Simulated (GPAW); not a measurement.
Consider Pd.

```
CELL_PARAMETERS angstrom
3.89300 0.00000 0.00000
0.00000 3.89300 0.00000
0.00000 0.00000 3.89300
ATOMIC_POSITIONS crystal
Pd 0.00000 0.00000 0.00000
Pd 0.50000 0.50000 0.00000
Pd 0.50000 0.00000 0.50000
Pd 0.00000 0.50000 0.50000
```

Space group Fm-3m.

The calculation used GPAW Kohn-Sham DFT of a periodic cell, vdW-DF2, GPAW PAW data sets (gpaw-data 1.2.1), other valence (GPAW).

Q: What can the converged valence pseudo-density and electron localisation function tell about the bonding?

A: Pd–Pd (2.75 Å): ρ is about 0.28 e/Å³ halfway; the ELF is about 0.20 at the midpoint: no shared electron pair shows on this line.

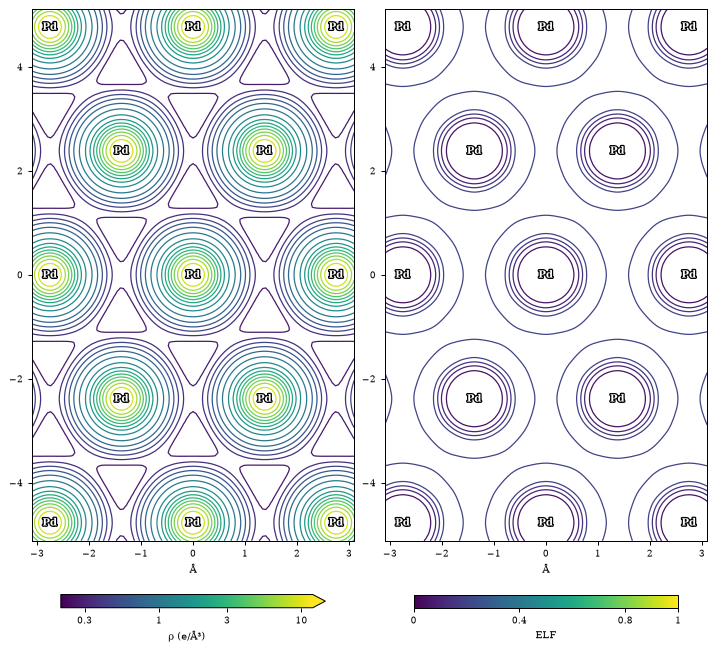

Computed valence pseudo-density and electron localisation function on the (111) plane of the conventional cell, in this order. 

The GPAW run behind this needed 7 s of wall time on one thread of AMD EPYC 9R45 (Zen 5). The host was shared with other jobs.
